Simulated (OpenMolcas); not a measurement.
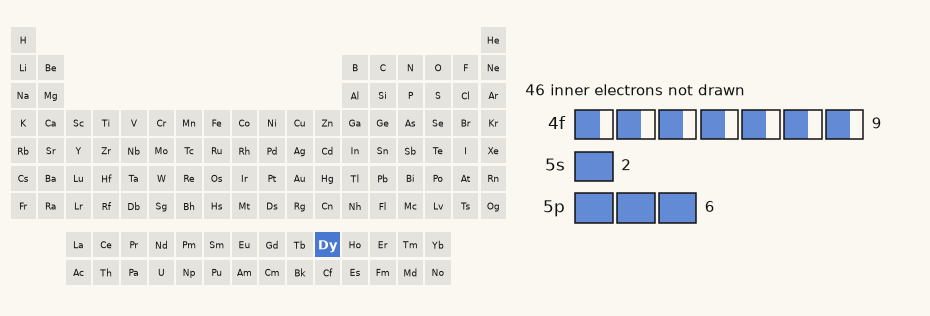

Left, the place of dysprosium in the periodic table; right, the outer shells of the leading configuration of the lowest level: a box for each of the 2l + 1 orbitals, shaded by the share of the shell that is filled, with the electron count at the right.

## Multiconfigurational calculation: Dy³⁺ (part 1 of 3)

Dy³⁺. Computed at this level: state-averaged RASSCF, active space 9 electrons in the shells 4f 5d; RAS3 5d with at most 1 electron, basis ANO-RCC-VDZP, DKH2 scalar Hamiltonian, spin-orbit coupling by RASSI with atomic mean-field integrals (OpenMolcas).

**Summary**

- outcome: converged
- lowest level: 4f⁹ ⁶H°₁₅/₂
- first excited level: 4f⁹ ⁶H°₁₃/₂, 3,588 cm⁻¹
- energy of the lowest spin-free term: −12145.07208 hartree
- energy of the lowest spin-orbit level: −12145.10155 hartree
- largest spread among components of a term: 0.0 cm⁻¹
- hardware: 1 thread of Intel Xeon @ 2.50GHz (Skylake/Cascade Lake), 128 GiB of memory available, shared host
- wall time: 59 min

**Notes**

Without dynamic correlation the gaps between configurations can be off by an electronvolt or more. Limits: without dynamic correlation f to d energies can be off by 10,000 cm⁻¹ or more; small basis contracted for the neutral atom, rough for a high charge; only configurations of the active space are included; spin-free states above about 52,000 cm⁻¹ are left out of the spin-orbit step.

**Input**
```
&GATEWAY
Coord
1

Dy 0.0 0.0 0.0
Basis=ANO-RCC-VDZP
Group=XYZ
NoMove
AngMom=0.0 0.0 0.0
AMFI
&SEWARD
&RASSCF
FileOrb=start.orb
Symmetry=2
Spin=6
nActEl=9 0 1
Inactive=15 12
Ras2=0 7
Ras3=5 0
CIRoot=21 21 1
SDav=21
CIMx=300
Iter=120 100
PrWF=0.3
OrbListing=Nothing
MaxOrb=0
Thrs=2.0e-7 1.0e-1 5.0e-4
Atom
>>> COPY $Project.JobIph JOB001
&RASSCF
FileOrb=start.orb
Symmetry=2
Spin=4
nActEl=9 0 1
Inactive=15 12
Ras2=0 7
Ras3=5 0
CIRoot=142 142 1
SDav=224
CIMx=300
Iter=120 100
PrWF=0.3
OrbListing=Nothing
MaxOrb=0
Thrs=2.0e-7 1.0e-1 5.0e-4
Atom
CIOnly
>>> COPY $Project.JobIph JOB002
&RASSCF
FileOrb=start.orb
Symmetry=2
Spin=2
nActEl=9 0 1
Inactive=15 12
Ras2=0 7
Ras3=5 0
CIRoot=142 142 1
SDav=490
CIMx=300
Iter=120 100
PrWF=0.3
OrbListing=Nothing
MaxOrb=0
Thrs=2.0e-7 1.0e-1 5.0e-4
Atom
CIOnly
>>> COPY $Project.JobIph JOB003
&RASSCF
FileOrb=start.orb
Symmetry=1
Spin=8
nActEl=9 0 1
Inactive=15 12
Ras2=0 7
Ras3=5 0
CIRoot=35 35 1
SDav=35
CIMx=300
Iter=120 100
PrWF=0.3
OrbListing=Nothing
MaxOrb=0
Thrs=2.0e-7 1.0e-1 5.0e-4
Atom
>>> COPY $Project.JobIph JOB004
&RASSCF
FileOrb=start.orb
Symmetry=1
Spin=6
nActEl=9 0 1
Inactive=15 12
Ras2=0 7
Ras3=5 0
CIRoot=142 142 1
SDav=735
CIMx=300
Iter=120 100
PrWF=0.3
OrbListing=Nothing
MaxOrb=0
Thrs=2.0e-7 1.0e-1 5.0e-4
Atom
CIOnly
>>> COPY $Project.JobIph JOB005
&RASSCF
FileOrb=start.orb
Symmetry=1
Spin=4
nActEl=9 0 1
Inactive=15 12
Ras2=0 7
Ras3=5 0
CIRoot=142 142 1
SDav=2500
CIMx=300
Iter=120 100
PrWF=0.3
OrbListing=Nothing
MaxOrb=0
Thrs=2.0e-7 1.0e-1 5.0e-4
Atom
CIOnly
>>> COPY $Project.JobIph JOB006
&RASSCF
FileOrb=start.orb
Symmetry=1
Spin=2
nActEl=9 0 1
Inactive=15 12
Ras2=0 7
Ras3=5 0
CIRoot=142 142 1
SDav=2500
CIMx=300
Iter=120 100
PrWF=0.3
OrbListing=Nothing
MaxOrb=0
Thrs=2.0e-7 1.0e-1 5.0e-4
Atom
CIOnly
>>> COPY $Project.JobIph JOB007
&RASSI
NrOfJobIphs=4 21 128 130 21
1 2 3 4 5 6 7 8 9 10 11 12 13 14 15 16 17 18 19 20 21
1 2 3 4 5 6 7 8 9 10 11 12 13 14 15 16 17 18 19 20 21 22 23 24 25 26 27
28 29 30 31 32 33 34 35 36 37 38 39 40 41 42 43 44 45 46 47 48 49 50 51
52 53 54 55 56 57 58 59 60 61 62 63 64 65 66 67 68 69 70 71 72 73 74 75
76 77 78 79 80 81 82 83 84 85 86 87 88 89 90 91 92 93 94 95 96 97 98 99
100 101 102 103 104 105 106 107 108 109 110 111 112 113 114 115 116 117
118 119 120 121 122 123 124 125 126 127 128
1 2 3 4 5 6 7 8 9 10 11 12 13 14 15 16 17 18 19 20 21 22 23 24 25 26 27
28 29 30 31 32 33 34 35 36 37 38 39 40 41 42 43 44 45 46 47 48 49 50 51
52 53 54 55 56 57 58 59 60 61 62 63 64 65 66 67 68 69 70 71 72 73 74 75
76 77 78 79 80 81 82 83 84 85 86 87 88 89 90 91 92 93 94 95 96 97 98 99
100 101 102 103 104 105 106 107 108 109 110 111 112 113 114 115 116 117
118 119 120 121 122 123 124 125 126 127 128 129 130
1 2 3 4 5 6 7 8 9 10 11 12 13 14 15 16 17 18 19 20 21
IphNames
JOB001
JOB002
JOB003
JOB004
EJob
SpinOrbit
DIPRint=1.0
SOCoupling=1000.0
Subsets=2
Property=9
'ANGMOM' 1 'ANGMOM' 2 'ANGMOM' 3 'MLTPL  1' 1 'MLTPL  1' 2 'MLTPL  1' 3
'AMFI' 1 'AMFI' 2 'AMFI' 3
SOProperty=3
'ANGMOM' 1 'ANGMOM' 2 'ANGMOM' 3
```

The file start.orb holds starting orbitals from an earlier step. A driver script formed the levels outside the program, from RASSI's spin-orbit matrix and the active-space energies, averaged over the components of each term or state.

Run as:
```bash
OMP_NUM_THREADS=1 MOLCAS_MEM=2252 MOLCAS_PROJECT=a pymolcas a.inp > a.log  # once for each step of the input, in one work folder
```

**The program's output (extracts)**
```
--- SEWARD ---
Basis set label: DY.ANO-RCC...7S6P4D2F1G.

      Electronic valence basis set:
      ------------------
      Associated Effective Charge  66.000000 au
      Associated Actual Charge     66.000000 au
      Nuclear Model: Point charge

      Shell  nPrim  nBasis  Cartesian Spherical Contaminant
         s      25       7        X
         p      22       6        X
         d      15       4                 X
         f      11       2                 X
         g       4       1                 X
                  Relativistic Douglas-Kroll-Hess integrals:
                    - DKH order of Hamiltonian: 2
                    - DKH order of Properties : 0
                  Atomic mean-field integrals
--- RASSCF ---
Wave function specifications:
      -----------------------------

      Number of closed shell electrons          54
      Number of electrons in active shells       9
      Max number of holes in RAS1 space          0
      Max nr of electrons in RAS3 space          1
      Number of inactive orbitals               27
      Number of active orbitals                 12
      Number of secondary orbitals              29
      Spin quantum number                      2.5
      State symmetry                             2
Orbital specifications:
      -----------------------

      Symmetry species                           1   2
                                                ag  au
      Frozen orbitals                            0   0
      Inactive orbitals                         15  12
      Active orbitals                            5   7
      RAS1 orbitals                              0   0
      RAS2 orbitals                              0   7
      RAS3 orbitals                              5   0
      Secondary orbitals                        16  13
      Deleted orbitals                           0   0
      Number of basis functions                 36  32
      Number of CSFs                            21
      Number of root(s) required                21
      Iter CI   SX   CI       RASSCF       Energy    max ROT     max BLB   max BLB  Level Ln srch  Step   QN
          iter iter root      energy       change     param      element    value   shift minimum  type update
 Nr of preliminary CI iterations:   1
 ###############################################################################
 ###############################################################################
 ###                                                                         ###
 ###                                                                         ###
 ###    WARNING: Problems in orbital optimization.                           ###
 ###                                                                         ###
 ###                                                                         ###
 ###############################################################################
 ###############################################################################
  Warning: In symmetry  1, orbital p=  16 has diagonal density matrix element D(p,p) close to zero. D(p,p)=  0.000000E+00
  Warning: In symmetry  1, orbital p=  17 has diagonal density matrix element D(p,p) close to zero. D(p,p)=  0.000000E+00
        ...
  Warning: In symmetry  1, orbital p=  18 has diagonal density matrix element D(p,p) close to zero. D(p,p)=  0.000000E+00
  Warning: In symmetry  1, orbital p=  19 has diagonal density matrix element D(p,p) close to zero. D(p,p)=  0.000000E+00
  Warning: In symmetry  1, orbital p=  20 has diagonal density matrix element D(p,p) close to zero. D(p,p)=  0.000000E+00
        9   1    3    0  -145.03809798   -1.02E-07   1.99E-06   15  21 1 -1.30E-05   0.50   1.01    QN   YES
      Convergence after  9 iterations
       10   1    3    0  -145.03809798   -1.13E-10   1.99E-06   15  21 1 -3.26E-06   0.50   1.01    QN   YES
      Natural orbitals and occupation numbers for root  1
      sym 1:   0.000000   0.000000   0.000000   0.000000   0.000000
      sym 2:   1.516450   1.516450   1.000000   1.482989   1.482989   1.000560   1.000560
      Natural orbitals and occupation numbers for root  2
      sym 1:   0.000000   0.000000   0.000000   0.000000   0.000000
      sym 2:   1.467000   1.530949   1.000000   1.530949   1.467000   1.002051   1.002051
      Natural orbitals and occupation numbers for root  3
      sym 1:   0.000000   0.000000   0.000000   0.000000   0.000000
      sym 2:   1.471154   1.001578   1.527268   1.471154   1.001578   1.000000   1.527268
::    RASSCF root number  1 Total energy: -12145.07208305
::    RASSCF root number  2 Total energy: -12145.07208305
::    RASSCF root number  3 Total energy: -12145.07208305
::    RASSCF root number  4 Total energy: -12145.07208305
::    RASSCF root number  5 Total energy: -12145.07208305
::    RASSCF root number  6 Total energy: -12145.07208305
::    RASSCF root number  7 Total energy: -12145.07208305
::    RASSCF root number  8 Total energy: -12145.07208305
::    RASSCF root number  9 Total energy: -12145.07208305
::    RASSCF root number 10 Total energy: -12145.07208305
::    RASSCF root number 11 Total energy: -12145.07208305
::    RASSCF root number 12 Total energy: -12145.03809798
::    RASSCF root number 13 Total energy: -12145.03809798
::    RASSCF root number 14 Total energy: -12145.03809798
::    RASSCF root number 15 Total energy: -12145.03809798
::    RASSCF root number 16 Total energy: -12145.03809798
::    RASSCF root number 17 Total energy: -12145.03809798
::    RASSCF root number 18 Total energy: -12145.03809798
::    RASSCF root number 19 Total energy: -12144.91348609
::    RASSCF root number 20 Total energy: -12144.91348609
::    RASSCF root number 21 Total energy: -12144.91348609
--- RASSCF ---
Wave function specifications:
      -----------------------------

      Number of closed shell electrons          54
      Number of electrons in active shells       9
      Max number of holes in RAS1 space          0
      Max nr of electrons in RAS3 space          1
      Number of inactive orbitals               27
      Number of active orbitals                 12
      Number of secondary orbitals              29
      Spin quantum number                      1.5
      State symmetry                             2
Orbital specifications:
      -----------------------

      Symmetry species                           1   2
                                                ag  au
      Frozen orbitals                            0   0
      Inactive orbitals                         15  12
      Active orbitals                            5   7
      RAS1 orbitals                              0   0
      RAS2 orbitals                              0   7
      RAS3 orbitals                              5   0
      Secondary orbitals                        16  13
      Deleted orbitals                           0   0
      Number of basis functions                 36  32
      Number of CSFs                           224
      Number of root(s) required               142
      Iter CI   SX   CI       RASSCF       Energy    max ROT     max BLB   max BLB  Level Ln srch  Step   QN
          iter iter root      energy       change     param      element    value   shift minimum  type update
 Nr of preliminary CI iterations:   1
        1   1    0    0-12144.91539546    0.00E+00   0.00E+00   14  27 2 -1.15E-02*  0.00   0.00    SX    NO
      Natural orbitals and occupation numbers for root  1
      sym 1:   0.000000   0.000000   0.000000   0.000000   0.000000
      sym 2:   1.370549   1.449215   1.180770   1.371453   1.453086   1.151582   1.023345
      Natural orbitals and occupation numbers for root  2
      sym 1:   0.000000   0.000000   0.000000   0.000000   0.000000
      sym 2:   1.377028   1.448537   1.036812   1.370977   1.433215   1.126903   1.206528
      Natural orbitals and occupation numbers for root  3
      sym 1:   0.000000   0.000000   0.000000   0.000000   0.000000
      sym 2:   1.416963   1.167161   1.223262   1.404324   1.145787   1.328490   1.314013
::    RASSCF root number  1 Total energy: -12144.95911182
::    RASSCF root number  2 Total energy: -12144.95911182
::    RASSCF root number  3 Total energy: -12144.95911182
::    RASSCF root number  4 Total energy: -12144.95911182
::    RASSCF root number  5 Total energy: -12144.95911182
::    RASSCF root number  6 Total energy: -12144.95911182
::    RASSCF root number  7 Total energy: -12144.95911182
::    RASSCF root number  8 Total energy: -12144.95911182
::    RASSCF root number  9 Total energy: -12144.95911182
::    RASSCF root number 10 Total energy: -12144.95911182
::    RASSCF root number 11 Total energy: -12144.95911182
::    RASSCF root number 12 Total energy: -12144.95911182
::    RASSCF root number 13 Total energy: -12144.95911182
::    RASSCF root number 14 Total energy: -12144.95779578
::    RASSCF root number 15 Total energy: -12144.95779578
::    RASSCF root number 16 Total energy: -12144.95779578
::    RASSCF root number 17 Total energy: -12144.95779578
::    RASSCF root number 18 Total energy: -12144.95779578
::    RASSCF root number 19 Total energy: -12144.95779578
::    RASSCF root number 20 Total energy: -12144.95779578
::    RASSCF root number 21 Total energy: -12144.95727254
::    RASSCF root number 22 Total energy: -12144.95727254
::    RASSCF root number 23 Total energy: -12144.95727254
::    RASSCF root number 24 Total energy: -12144.95727254
::    RASSCF root number 25 Total energy: -12144.95727254
::    RASSCF root number 26 Total energy: -12144.95727254
::    RASSCF root number 27 Total energy: -12144.95727254
::    RASSCF root number 28 Total energy: -12144.95727254
::    RASSCF root number 29 Total energy: -12144.95727254
::    RASSCF root number 30 Total energy: -12144.95727254
--- RASSCF ---
Wave function specifications:
      -----------------------------

      Number of closed shell electrons          54
      Number of electrons in active shells       9
      Max number of holes in RAS1 space          0
      Max nr of electrons in RAS3 space          1
      Number of inactive orbitals               27
      Number of active orbitals                 12
      Number of secondary orbitals              29
      Spin quantum number                      0.5
      State symmetry                             2
Orbital specifications:
      -----------------------

      Symmetry species                           1   2
                                                ag  au
      Frozen orbitals                            0   0
      Inactive orbitals                         15  12
      Active orbitals                            5   7
      RAS1 orbitals                              0   0
      RAS2 orbitals                              0   7
      RAS3 orbitals                              5   0
      Secondary orbitals                        16  13
      Deleted orbitals                           0   0
      Number of basis functions                 36  32
      Number of CSFs                           490
      Number of root(s) required               142
      Iter CI   SX   CI       RASSCF       Energy    max ROT     max BLB   max BLB  Level Ln srch  Step   QN
          iter iter root      energy       change     param      element    value   shift minimum  type update
 Nr of preliminary CI iterations:   1
        1   1    0    0-12144.87098393    0.00E+00   0.00E+00   14  27 2 -1.59E-02*  0.00   0.00    SX    NO
      Natural orbitals and occupation numbers for root  1
      sym 1:   0.000000   0.000000   0.000000   0.000000   0.000000
      sym 2:   1.067832   1.105521   1.537989   1.446310   1.180461   1.364653   1.297234
      Natural orbitals and occupation numbers for root  2
      sym 1:   0.000000   0.000000   0.000000   0.000000   0.000000
      sym 2:   1.065558   1.512334   1.435947   1.373764   1.214329   1.123346   1.274723
      Natural orbitals and occupation numbers for root  3
      sym 1:   0.000000   0.000000   0.000000   0.000000   0.000000
      sym 2:   1.042526   1.328304   1.503604   1.454227   1.353187   1.123470   1.194681
::    RASSCF root number  1 Total energy: -12144.90245397
::    RASSCF root number  2 Total energy: -12144.90245397
::    RASSCF root number  3 Total energy: -12144.90245397
::    RASSCF root number  4 Total energy: -12144.90245397
::    RASSCF root number  5 Total energy: -12144.90245397
::    RASSCF root number  6 Total energy: -12144.90245397
::    RASSCF root number  7 Total energy: -12144.90245397
::    RASSCF root number  8 Total energy: -12144.90245397
::    RASSCF root number  9 Total energy: -12144.90245397
::    RASSCF root number 10 Total energy: -12144.90245397
::    RASSCF root number 11 Total energy: -12144.90245397
::    RASSCF root number 12 Total energy: -12144.90245397
::    RASSCF root number 13 Total energy: -12144.90245397
::    RASSCF root number 14 Total energy: -12144.90245397
::    RASSCF root number 15 Total energy: -12144.90245397
::    RASSCF root number 16 Total energy: -12144.90245397
::    RASSCF root number 17 Total energy: -12144.90245397
::    RASSCF root number 18 Total energy: -12144.89481313
::    RASSCF root number 19 Total energy: -12144.89481313
::    RASSCF root number 20 Total energy: -12144.89481313
::    RASSCF root number 21 Total energy: -12144.89481313
::    RASSCF root number 22 Total energy: -12144.89481313
::    RASSCF root number 23 Total energy: -12144.89481313
::    RASSCF root number 24 Total energy: -12144.89481313
::    RASSCF root number 25 Total energy: -12144.89481313
::    RASSCF root number 26 Total energy: -12144.89481313
::    RASSCF root number 27 Total energy: -12144.89481313
::    RASSCF root number 28 Total energy: -12144.89481313
::    RASSCF root number 29 Total energy: -12144.89481313
::    RASSCF root number 30 Total energy: -12144.89481313
```

(Continued in part 2.)
